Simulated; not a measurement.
**The vacancy V_O in SiO2 (P3_121) at charge +1**

One charge state (+1) of a vacancy in SiO2 (P3_121), run in a cell of 72 host atoms with 1 O taken out.

Program: an electronic-structure code. Level of theory: plane-wave PAW DFT, r2SCAN; relaxation and single points of a defect supercell at fixed charge in a uniform background. Results are calculated unless marked as measured.

### 1. The structure

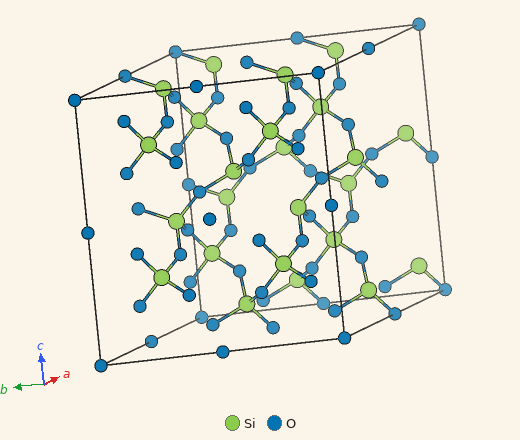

The cell as given, from a free direction (silicon green, oxygen blue). Bonds to atoms that aren't drawn are left out. Some periodic images of atoms are drawn too.

The cell holds 71 atoms: 24 Si and 47 O. Cell: a = 9.842 Å, b = 9.842 Å, c = 10.833 Å, α = 90.0°, β = 90.0°, γ = 120.0°. It derives from SiO2 (space group P3_121). Nearest the centre at fractional (0.293, 0.428, 0.559): Si10 at 1.61 Å, Si29 at 1.62 Å, O15 at 2.62 Å, O33 at 2.62 Å, O9 at 2.62 Å, O34 at 2.64 Å, O4 at 2.65 Å, O14 at 2.65 Å. The cell carries charge +1.

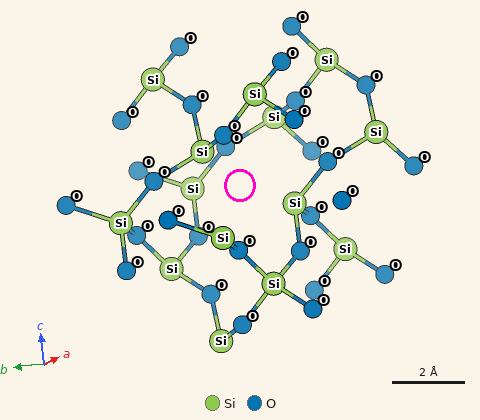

The atoms within 5 Å of the centre. A ring marks the centre wherever it is empty. Bonds to atoms that aren't drawn are left out.

Screening for the image-charge correction: ε∞ = (2.49, 2.49, 2.52), ε0 = (4.64, 4.64, 4.86), computed on the host (DFPT, PBEsol, on the r2SCAN cell), and a cell off the functional's own equilibrium shifts the ionic part.

The cell's shortest repeat is 9.8 Å.

The total moment is held at 1 μB.

### 2. Relaxation, r2SCAN

Each atom starts 0.05 Å or so off its site in a random direction. Forces are taken at one point at (¼, ¼, ¼). The cell holds 1 electron fewer than the neutral one, with a uniform background that keeps it neutral on the whole. The electron count is odd, so at least one spin is unpaired; this run locks the moment at 1 μB.

The input, qp1_M1.relax/input.yaml:

```yaml
crystal:
  lattice:
    - [9.84220413, 0.0, 0.0]
    - [-4.92110207, 8.52359881, 0.0]
    - [0.0, 0.0, 10.83306953]
  atoms:
    - { symbol: Si, position: [0.26551436, 0.26551436, 0.0] }
    - { symbol: Si, position: [0.0, 0.23448564, 0.33333333] }
    - { symbol: Si, position: [0.23448564, 0.0, 0.16666667] }
    - { symbol: O, position: [0.13451903, 0.2066065, 0.39229212] }
    - { symbol: O, position: [0.2933935, 0.42791253, 0.05895878] }
    - { symbol: O, position: [0.07208747, 0.36548097, 0.22562545] }
    - { symbol: O, position: [0.2066065, 0.13451903, 0.10770788] }
    - { symbol: O, position: [0.36548097, 0.07208747, 0.27437455] }
    - { symbol: O, position: [0.42791253, 0.2933935, 0.44104122] }
    - { symbol: Si, position: [0.26551436, 0.26551436, 0.5] }
    - { symbol: Si, position: [0.0, 0.23448564, 0.83333333] }
    - { symbol: Si, position: [0.23448564, 0.0, 0.66666667] }
    - { symbol: O, position: [0.13451903, 0.2066065, 0.89229212] }
    - { symbol: O, position: [0.07208747, 0.36548097, 0.72562545] }
    - { symbol: O, position: [0.2066065, 0.13451903, 0.60770788] }
    - { symbol: O, position: [0.36548097, 0.07208747, 0.77437455] }
    - { symbol: O, position: [0.42791253, 0.2933935, 0.94104122] }
    - { symbol: Si, position: [0.26551436, 0.76551436, 0.0] }
    - { symbol: Si, position: [0.0, 0.73448564, 0.33333333] }
    - { symbol: Si, position: [0.23448564, 0.5, 0.16666667] }
    - { symbol: O, position: [0.13451903, 0.7066065, 0.39229212] }
    - { symbol: O, position: [0.2933935, 0.92791253, 0.05895878] }
    - { symbol: O, position: [0.07208747, 0.86548097, 0.22562545] }
    - { symbol: O, position: [0.2066065, 0.63451903, 0.10770788] }
    - { symbol: O, position: [0.36548097, 0.57208747, 0.27437455] }
    - { symbol: O, position: [0.42791253, 0.7933935, 0.44104122] }
    - { symbol: Si, position: [0.26551436, 0.76551436, 0.5] }
    - { symbol: Si, position: [0.0, 0.73448564, 0.83333333] }
    - { symbol: Si, position: [0.23448564, 0.5, 0.66666667] }
    - { symbol: O, position: [0.13451903, 0.7066065, 0.89229212] }
    - { symbol: O, position: [0.2933935, 0.92791253, 0.55895878] }
    - { symbol: O, position: [0.07208747, 0.86548097, 0.72562545] }
    - { symbol: O, position: [0.2066065, 0.63451903, 0.60770788] }
    - { symbol: O, position: [0.36548097, 0.57208747, 0.77437455] }
    - { symbol: O, position: [0.42791253, 0.7933935, 0.94104122] }
    - { symbol: Si, position: [0.76551436, 0.26551436, 0.0] }
    - { symbol: Si, position: [0.5, 0.23448564, 0.33333333] }
    - { symbol: Si, position: [0.73448564, 0.0, 0.16666667] }
    - { symbol: O, position: [0.63451903, 0.2066065, 0.39229212] }
    - { symbol: O, position: [0.7933935, 0.42791253, 0.05895878] }
    - { symbol: O, position: [0.57208747, 0.36548097, 0.22562545] }
    - { symbol: O, position: [0.7066065, 0.13451903, 0.10770788] }
    - { symbol: O, position: [0.86548097, 0.07208747, 0.27437455] }
    - { symbol: O, position: [0.92791253, 0.2933935, 0.44104122] }
    - { symbol: Si, position: [0.76551436, 0.26551436, 0.5] }
    - { symbol: Si, position: [0.5, 0.23448564, 0.83333333] }
    - { symbol: Si, position: [0.73448564, 0.0, 0.66666667] }
    - { symbol: O, position: [0.63451903, 0.2066065, 0.89229212] }
    - { symbol: O, position: [0.7933935, 0.42791253, 0.55895878] }
    - { symbol: O, position: [0.57208747, 0.36548097, 0.72562545] }
    - { symbol: O, position: [0.7066065, 0.13451903, 0.60770788] }
    - { symbol: O, position: [0.86548097, 0.07208747, 0.77437455] }
    - { symbol: O, position: [0.92791253, 0.2933935, 0.94104122] }
    - { symbol: Si, position: [0.76551436, 0.76551436, 0.0] }
    - { symbol: Si, position: [0.5, 0.73448564, 0.33333333] }
    - { symbol: Si, position: [0.73448564, 0.5, 0.16666667] }
    - { symbol: O, position: [0.63451903, 0.7066065, 0.39229212] }
    - { symbol: O, position: [0.7933935, 0.92791253, 0.05895878] }
    - { symbol: O, position: [0.57208747, 0.86548097, 0.22562545] }
    - { symbol: O, position: [0.7066065, 0.63451903, 0.10770788] }
    - { symbol: O, position: [0.86548097, 0.57208747, 0.27437455] }
    - { symbol: O, position: [0.92791253, 0.7933935, 0.44104122] }
    - { symbol: Si, position: [0.76551436, 0.76551436, 0.5] }
    - { symbol: Si, position: [0.5, 0.73448564, 0.83333333] }
    - { symbol: Si, position: [0.73448564, 0.5, 0.66666667] }
    - { symbol: O, position: [0.63451903, 0.7066065, 0.89229212] }
    - { symbol: O, position: [0.7933935, 0.92791253, 0.55895878] }
    - { symbol: O, position: [0.57208747, 0.86548097, 0.72562545] }
    - { symbol: O, position: [0.7066065, 0.63451903, 0.60770788] }
    - { symbol: O, position: [0.86548097, 0.57208747, 0.77437455] }
    - { symbol: O, position: [0.92791253, 0.7933935, 0.94104122] }
  host:
    repeats: [2, 2, 2]
    atoms:
      - { symbol: Si, position: [0.53102872, 0.53102872, 0.0] }
      - { symbol: Si, position: [0.0, 0.46897128, 0.66666667] }
      # ... 7 more atoms of the perfect host
total_charge: 1
basis:
  ecutwfc: 500
  xc_grid: 2
hamiltonian:
  xc: r2scan
  pseudopotentials: { kind: paw, paw: { folder: soft_1 } }
kpoints:
  mp_grid: { grid: [1, 1, 1], shift: [0.25, 0.25, 0.25] }
magnetization:
  spin_polarized: true
  initial_magnetization: 1
  spin_locking: { lock_magnetization: hard }
scf:
  occupations: { method: fixed }
  max_iter: 80
output:
  forces: true
  charged_corrections:
    epsilon: [2.49, 2.49, 2.52]
    static_epsilon: [4.64, 4.64, 4.86]
    defect_position: [0.293394, 0.427913, 0.558959]
relax:
  f_tol: 0.02
  max_steps: 80
  random_displacement: { amplitude: 0.05, seed: 6548 }
checkpoint:
  write: "../qp1_M1.relax.run"
  compress: false
  write_wavefunctions: true
  write_every: 100000
```

Command:

```sh
$ dft run input.yaml --threads 8 --pin off --max-ram 22609MiB --backend cpu --events-out ev --progress --plain --runs-dir out
```

Numbers of over 12 decimals in the logs are rounded to 6 here.

What it wrote:

```text
[... repeated set-up lines and file paths are left out, and long positions are rounded to six places ...]
Warning: This run holds its total moment fixed (magnetization.spin_locking.lock_magnetization: hard) and mixes its density by anderson or broyden (scf.mixing.algorithm, typed or taken by auto). [...]
Engine: dft, aarch64-unknown-linux-gnu
Pseudopotentials: kind: paw
Pseudopotential: Si, paw, valence charge 4, recommended cutoff 500 eV (meta_gga), soft_1/Si.paw
Pseudopotential: O, paw, valence charge 6, recommended cutoff 500 eV (meta_gga), soft_1/O.paw
Functional definition: r2SCAN
  parameter k0 = 0.174
  parameter k1 = 0.065
  parameter a1 = 4.9479
  exchange = r2scan_x(k0 = k0, k1 = k1, a1 = a1)
  correlation = r2scan_c
Crystal: 71 atoms, lattice volume = 908.797 Å³
Basis set: ecut = 500 eV, 23025 PW (Γ), exchange–correlation on 144×144×160 points (8 copies of the dense FFT grid, shifted against one another)
Bands: 260, of which v1, the nominal top of the filled ones, is band 189 counted from 1 (188 counted from 0)
Symmetry: 1 space group operations
k-points: 1
Non-local potential: Si, projectors of the file, l = 0: 2, l = 1: 2, l = 2: 1
Non-local potential: O, projectors of the file, l = 0: 2, l = 1: 2, l = 2: 1
PAW form: soft (Blöchl's): semilocal exchange-correlation on the pseudo side does not see the compensation charge
PAW frozen core: Si, regenerated for the run's functional (the file was generated under x = pbe(κ = 0.804, μ = 0.219515), c = pbe(β = 0.066725))
PAW frozen core: O, regenerated for the run's functional (the file was generated under x = pbe(κ = 0.804, μ = 0.219515), c = pbe(β = 0.066725))
PAW one-centre angular grid: Si, 302 points (default); XC on 160 Gauss nodes
PAW one-centre angular grid: O, 302 points (default); XC on 160 Gauss nodes
Initial density: superposition of atomic densities (chi_scale 0.1, normalization cell, long waves kept (reshape's long-wave potential 0.19 eV rms))
Starting moments: Σ|m| = 1 μB on 71 of 71 sites
Initial wavefunctions: pseudopotential atomic-orbital guess
Functional: x = r2scan, c = r2scan; τ floored in thin density (d = 2e-4 eV/Å³)
SCF iter   1: F=—  HF=-42182.953446 eV  |F-HF|=—  |Δ(HF+E_count)|=         —  Δρ=6.80e-2 (↑6.67e-2 ↓6.80e-2)  dr2=1.53e2  dr2_τ=4.17e0  dr2_m=1.32e-1  M=1.000 μB ∫|m|=1.050 μB  β_m=1.20  ethr=3.10e-3  ⟨swp⟩=5.0  Hψ=1714  notcnv=0  defer=138
preconditioner: auto → Resta (q_TF=auto, 2.356 Å⁻¹)  ε∞=2.6  [insulator: Δε(μ)=3.068 eV  Ē_g=19.124 eV  n_scr=212 (ndim 8)  ℏωp=23.9 eV  f_vac=0.004  ε∞_Penn≈2.6]
spin=Collinear: Resta preconditioning applied to the charge; magnetization (m = ρ↑ − ρ↓) channel mixes plain (no charge-response kernel on spin).
SCF iter   2: F=—  HF=-42152.263113 eV  |F-HF|=—  |Δ(HF+E_count)|=    3.07e1  Δρ=3.27e-2 (↑3.27e-2 ↓3.24e-2)  dr2=3.79e1  dr2_τ=4.37e-1  dr2_m=2.14e-3  M=1.000 μB ∫|m|=1.081 μB  β_m=1.20  ethr=3.10e-3  ⟨swp⟩=4.0  Hψ=937  notcnv=0  defer=138  κ⁻¹=1.0e0(r=1)
SCF iter   3: F=—  HF=-42149.242577 eV  |F-HF|=—  |Δ(HF+E_count)|=    3.02e0  Δρ=1.66e-2 (↑1.66e-2 ↓1.65e-2)  dr2=4.73e0  dr2_τ=9.17e-2  dr2_m=4.60e-3  M=1.000 μB ∫|m|=1.184 μB  β_m=1.20  ethr=3.10e-3  ⟨swp⟩=3.5  Hψ=1110  notcnv=0  defer=138  κ⁻¹=4.7e-2(r=2)
SCF iter   4: F=—  HF=-42149.812446 eV  |F-HF|=—  |Δ(HF+E_count)|=   5.70e-1  Δρ=1.04e-2 (↑1.02e-2 ↓1.04e-2)  dr2=1.66e0  dr2_τ=3.93e-2  dr2_m=2.45e-3  M=1.000 μB ∫|m|=1.117 μB  β_m=1.20  ethr=1.25e-3  ⟨swp⟩=2.5  Hψ=467  notcnv=0  defer=139  κ⁻¹=7.0e-3(r=3)
SCF iter   5: F=—  HF=-42150.108949 eV  |F-HF|=—  |Δ(HF+E_count)|=   2.97e-1  Δρ=1.34e-3 (↑1.34e-3 ↓1.33e-3)  dr2=4.82e-2  dr2_τ=9.99e-4  dr2_m=2.11e-3  M=1.000 μB ∫|m|=1.167 μB  β_m=1.20  ethr=4.41e-4  ⟨swp⟩=4.0  Hψ=771  notcnv=0  defer=139  κ⁻¹=4.4e-4(r=4)
SCF iter   6: F=—  HF=-42150.126357 eV  |F-HF|=—  |Δ(HF+E_count)|=   1.74e-2  Δρ=8.96e-4 (↑8.61e-4 ↓8.96e-4)  dr2=1.93e-2  dr2_τ=4.70e-4  dr2_m=6.83e-5  M=1.000 μB ∫|m|=1.094 μB  β_m=1.20  ethr=1.28e-5  ⟨swp⟩=3.5  Hψ=844  notcnv=0  defer=139  κ⁻¹=8.6e-5(r=5)
SCF iter   7: F=—  HF=-42150.137133 eV  |F-HF|=—  |Δ(HF+E_count)|=   1.08e-2  Δρ=3.68e-4 (↑3.61e-4 ↓3.68e-4)  dr2=2.73e-3  dr2_τ=8.24e-5  dr2_m=1.20e-4  M=1.000 μB ∫|m|=1.093 μB  β_m=1.20  ethr=5.12e-6  ⟨swp⟩=3.0  Hψ=723  notcnv=0  defer=139  κ⁻¹=1.8e-5(r=6)
SCF iter   8: F=—  HF=-42150.140252 eV  |F-HF|=—  |Δ(HF+E_count)|=   3.12e-3  Δρ=1.49e-4 (↑1.49e-4 ↓1.38e-4)  dr2=4.82e-4  dr2_τ=1.04e-5  dr2_m=9.85e-6  M=1.000 μB ∫|m|=1.087 μB  β_m=1.20  ethr=7.24e-7  ⟨swp⟩=2.0  Hψ=786  notcnv=0  defer=139  κ⁻¹=6.9e-6(r=7)
SCF iter   9: F=—  HF=-42150.140615 eV  |F-HF|=—  |Δ(HF+E_count)|=   3.63e-4  Δρ=7.52e-5 (↑7.48e-5 ↓7.52e-5)  dr2=1.43e-4  dr2_τ=2.68e-6  dr2_m=1.71e-6  M=1.000 μB ∫|m|=1.089 μB  β_m=1.20  ethr=1.28e-7  ⟨swp⟩=2.5  Hψ=764  notcnv=0  defer=139  κ⁻¹=8.3e-7(r=8)
SCF iter  10: F=—  HF=-42150.140742 eV  |F-HF|=—  |Δ(HF+E_count)|=   1.27e-4  Δρ=2.47e-5 (↑2.41e-5 ↓2.47e-5)  dr2=1.39e-5  dr2_τ=3.43e-7  dr2_m=2.20e-7  M=1.000 μB ∫|m|=1.087 μB  β_m=1.20  ethr=3.80e-8  ⟨swp⟩=2.0  Hψ=623  notcnv=0  defer=139  κ⁻¹=4.7e-7(r=8)
[...]
relax step   8: F+E_penalty+E_count = -42153.87376560 eV  Δ(F+E_penalty+E_count) = -2.439e-3 eV  max|allowed force component| = 8.296e-3 eV/Å  Δτ_max = 0.0317 Å  (10 SCF iters, accepted)
NSCF: frozen V_eff on 1 k-points
the band table was solved once a step of the walk had ended and its energy, with any forces and stress, was formed, with the checks that follow a solve (2828 applications of the Hamiltonian). They found nothing against the state; [...]
iter 1 solved again at ethr=1.63e-12 eV; its pass at ethr=3.10e-3 eV (dr2=6.13e-9 eV) is discarded
SCF iter   1: F=—  HF=-42153.873766 eV  |F-HF|=—  |Δ(HF+E_count)|=         —  Δρ=5.28e-7 (↑5.26e-7 ↓5.28e-7)  dr2=6.14e-9  dr2_τ=1.61e-10  dr2_m=5.74e-11  M=1.000 μB ∫|m|=1.070 μB  β_m=1.20  ethr=1.63e-12  ⟨swp⟩=2.0  Hψ=1793  notcnv=0
SCF iter   2: F=-42153.873766 eV  HF=-42153.873766 eV  |F-HF|=4.32e-9  |Δ(HF+E_count)|=   3.10e-9  Δρ=3.83e-7 (↑3.76e-7 ↓3.83e-7)  dr2=3.48e-9  dr2_τ=8.32e-11  dr2_m=4.55e-12  M=1.000 μB ∫|m|=1.070 μB  ethr=1.63e-12  ⟨swp⟩=2.0  Hψ=905  notcnv=0
SCF 9 converged in 2 iterations: F = -42153.873766 eV  dr2 = 3.48e-9
NSCF: frozen V_eff on 1 k-points
the band table was solved once a step of the walk had ended and its energy, with any forces and stress, was formed, with the checks that follow a solve (1839 applications of the Hamiltonian). They found nothing against the state; [...]
SCF converged after 2 iterations
Stability not checked: this state was not tested for a lower state beside it, because the mixer in use, unlike msr1, does not test its closes by its own steps (another_mixer; see scf.mixing.algorithm and scf.lower_state_search)
Magnetization: 1.0000 μB (189.0000 up, 188.0000 down)
Absolute magnetization: 1.0738 μB (∫|ρ↑−ρ↓|, with the PAW one-centre terms)
Spin contamination: 0.0029 ħ² per cell (⟨S²⟩ above its minimum at these occupations)
Per-site moments (μB) at R_I (Å): [(-4.912364689025488e-6, 0.664214), (0.00014504, 0.661001), (9.801564007383469e-6, 0.664636), [... 68 left out ...]
Free energy (F): -42153.873766 eV
Harris-Foulkes:  -42153.873766 eV  (|F-HF|=4.32e-9)
Internal energy: -42153.873766 eV  (E = F + TS)
E sigma→0 (E₀):  -42153.873766 eV
Fermi energy:    2.590750 (↑ 2.590750, ↓ 1.947206) eV
--- Per-component energies (eV) ---
  E_band       = -1939.435966
  E_kinetic    = 9209.119736
  E_local      = -23323.593435  (includes V_loc(G=0)·N_el)
  E_nonlocal   = 2936.197137
  E_hartree    = 8591.607038
  E_xc         = -4638.368470
  E_vxc        = -6103.860537  (∫ρ·V_xc dr)
  E_paw        = -20237.264070  (= ΣΔE_a)
  E_vpaw       = -2222.434681  (= ΣTr[D̂ρ^β])
  E_aug_tail   = 0.013335  (compensation charges beyond the density's cutoff)
  E_vtau       = 381.908562  (kinetic-family band-sum trace: ∫τ·v_τ [+ j·A + Jᵃ·Aᵃ] dr)
  E_ewald      = -14688.249408
  E_core_change = -3.335627  (= ΣΔE_core)
  E_smearing   = -0.000000  (= −TS)
  E_closure    = 0.000000  (closes the sum)
  E_deformation_potential = 11.741811  (in the stress; not in F)
  Σ components = -42153.873766   (vs F -42153.873766, Δ=0.00e0)
--- Forces (eV/Å), atoms counted from 1 ---
  atom   1  Si    -0.00072226    -0.00299039    -0.00684219
  atom   2  Si    -0.00097823    -0.00263802    -0.00232120
  [... 1 atom left out ...]
  atom   4  O      0.00207617    -0.00104949     0.00636406
  [... 4 atoms left out ...]
  atom   9  O      0.00150975     0.00253558    -0.00529023
  atom  10  Si    -0.00406231    -0.00097145     0.00233764
  [... 3 atoms left out ...]
  atom  14  O     -0.00701011     0.00269776     0.00302379
  atom  15  O      0.00199657    -0.00217332     0.00022756
  [... 9 atoms left out ...]
  atom  25  O     -0.00190531     0.00128088     0.00475842
  [... 3 atoms left out ...]
  atom  29  Si     0.00831324    -0.00458073    -0.00665223
  [... 3 atoms left out ...]
  atom  33  O      0.00492394     0.00001258    -0.00018472
  atom  34  O     -0.00503880     0.00008620    -0.00149421
  [... 9 atoms left out ...]
  atom  44  O      0.00121053     0.00187128    -0.00120439
  [... 27 atoms left out ...]
  max |Σ_I F_I| component: 9.74e-4 eV/Å
--- Charged-cell corrections in eV (Makov–Payne, q = +1.000 e, ε = [4.640, 4.640, 4.860]) ---
  F (periodic)     = -42153.873766  (uncorrected; the corrections below are reported, never added to it)
  E_corr1          = +0.447975  (monopole, q²α_M/2ε̄L, of the cell on which ε is isotropic)
  F Makov-Payne    = -42153.425791  (F + E_corr1; no measured alignment; for a localised charge, not one spread in a band: unchecked)
  no potential alignment in this run, which stands beside a crystal: run the host's input off dft write-host-input, and read the two finished runs by dft place-levels (neither reads a slab, a wire or a sheet, whose cell leaves a vacuum)
--- Band table (eV) ---
  k-point 0 ↑: bands = ["-18.4018", "-18.2950", "-18.1181", "-18.0828", [... 252 left out ...] "14.7652", "14.7838", "14.8386", "14.8858"]
  k-point 0 ↓: bands = ["-18.3462", "-18.2347", "-18.0997", "-18.0654", [... 252 left out ...] "14.7827", "14.8073", "14.8608", "14.9108"]
--- Relaxed structure (8 steps of the walk, 7 accepted, 0 SCFs on fresh bases) ---
  F+E_penalty+E_count = -42153.87376560 eV   max|allowed force component| = 8.296e-3 eV/Å
  atoms:
    - { symbol: Si, position: [0.264002, 0.263614, 0.001858] }
    - { symbol: Si, position: [-0.006075, 0.241259, 0.334068] }
    [... 1 atom left out ...]
    - { symbol: O, position: [0.129406, 0.222277, 0.405428] }
    [... 4 atoms left out ...]
    - { symbol: O, position: [0.426397, 0.306566, 0.440531] }
    - { symbol: Si, position: [0.261896, 0.256950, 0.503371] }
    [... 3 atoms left out ...]
    - { symbol: O, position: [0.073213, 0.351474, 0.718732] }
    - { symbol: O, position: [0.210165, 0.128528, 0.608847] }
    [... 9 atoms left out ...]
    - { symbol: O, position: [0.367468, 0.573755, 0.274804] }
    [... 3 atoms left out ...]
    - { symbol: Si, position: [0.235093, 0.490781, 0.669966] }
    [... 3 atoms left out ...]
    - { symbol: O, position: [0.216387, 0.610237, 0.584501] }
    - { symbol: O, position: [0.371639, 0.564939, 0.769763] }
    [... 9 atoms left out ...]
    - { symbol: O, position: [0.918344, 0.299381, 0.437752] }
    [... 27 atoms left out ...]
```

The job ended after 3.2 min (8 threads of Arm Neoverse V2, shared host; peak memory 3.6 GiB).

(Part 1 of 2 ends here.)

[Logs are printed without paths, hosts, clocks, repeated set-up lines and the standing remarks that a program may print on its own settings, such as how far it seeks lower states.]

[Hosts, paths, dates, database ids (printed as entryN), source tags and the programs' standing remarks are cut or masked in the printed files.]

[A defect's name tells the site on which it was built; relaxed atoms can leave that site.]

[For some hosts the program warned that the k-mesh of the response run may be too coarse for force constants and the static dielectric constant; such warnings are not shown here.]
